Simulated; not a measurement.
# Vibrational spectrum of crystalline AlRu

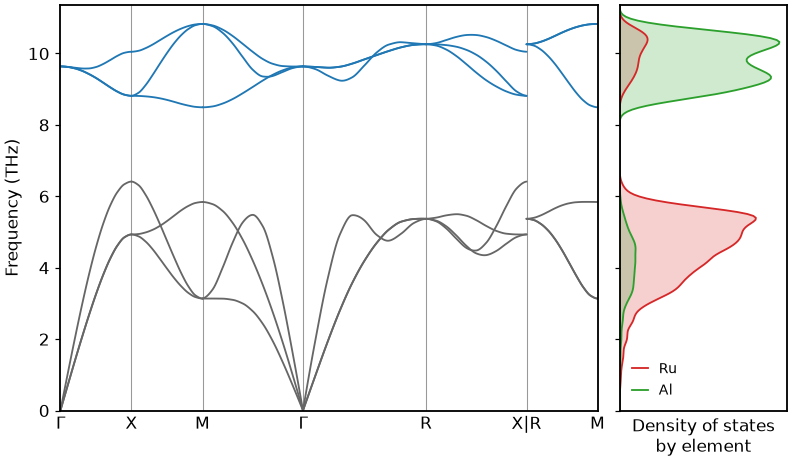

AlRu, cubic, space group Pm3̄m (No. 221), with a = 2.976 Å. Frequencies computed with PBEsol by linear response on a 4 × 4 × 4 mesh of wavevectors (a plane-wave cutoff of 420 eV and 16 × 16 × 16 k-points), at the computed lattice constants. Acoustic and optical branches have colours of their own. The density of states is smoothed a little.

The primitive cell holds two atoms, which makes six branches: three acoustic ones and three optical ones. A gap from 6.41 to 8.49 THz parts the acoustic from the optical branches. Under the gap Ru carries about 90 % of the kinetic energy, over it Al carries about 90 %. Half of the modes lie below 6.42 THz. The slopes of the acoustic branches next to Γ give speeds of sound towards X of 4.1 km/s for the two transverse waves and 6.0 km/s for the longitudinal one. Along Γ–X, for example, the two lowest branches coincide: they are the transverse acoustic pair, which reaches 4.93 THz at X.

The run (DFPT phonons, PBEsol, AlRu, 2 atoms, k-mesh 16×16×16, cutoff 420 eV, q-mesh 4×4×4) took 4.4 min on 4 threads of Arm Neoverse V1, shared host.
